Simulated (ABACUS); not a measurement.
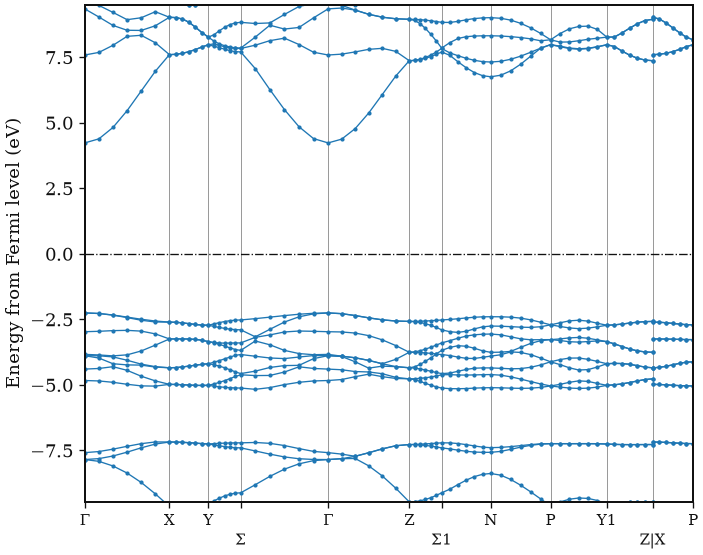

Band structure. Energies are counted from the Fermi level. The path has few k points, so lines between them are rough.

System: SiO₂, space group I-42d, 6 atoms in the primitive cell.

Space group I-42d (No. 122). a = 4.955 Å, b = 4.955 Å, c = 7.311 Å, α = 90.00°, β = 90.00°, γ = 90.00°
| atom | site | symmetry | x | y | z |
| --- | --- | --- | --- | --- | --- |
| Si | 4a | -4.. | 0.0000 | 0.5000 | 0.2500 |
| O | 8d | .2. | 0.0968 | 0.2500 | 0.1250 |

Method: r2SCAN, SG15 ONCV 1.2 PBE, no spin polarisation, no spin-orbit coupling, 1320 eV cutoff, Fermi-Dirac smearing of 0.05 eV (ABACUS 3.10.1).

Question: Read off the fundamental gap and say whether it is direct.

Answer: An insulator. The gap along this path is 6.49 eV and direct: both edges lie at Γ.

Question: How many bands meet at the valence-band top?

Answer: Two bands meet at the valence-band top at Γ: it is doubly degenerate (spin aside).

The density is read from an earlier self-consistent run, whose mesh may be coarse. The potentials were made for another functional. LDA, GGA and most meta-GGA functionals understate gaps. The usual form of SiO2 is α-quartz. In reduced coordinates of the cell that was run, X is (0, 0, 0.5), Y is (−0.23, 0.23, 0.5), Σ is (−0.365, 0.365, 0.365), Z is (0.5, 0.5, −0.5), Σ1 is (0.365, 0.635, −0.365), N is (0, 0.5, 0), P is (0.25, 0.25, 0.25) and Y1 is (0.5, 0.5, −0.23).

Run time: the ABACUS run behind this (6 atoms in its input, one SCF iteration) took 92 s (wall time) on 4 MPI ranks of Intel Xeon 6975P-C (Granite Rapids). The command was `OMP_NUM_THREADS=1 mpirun -np 4 abacus > log`. The host was shared with other jobs, which can slow a run.
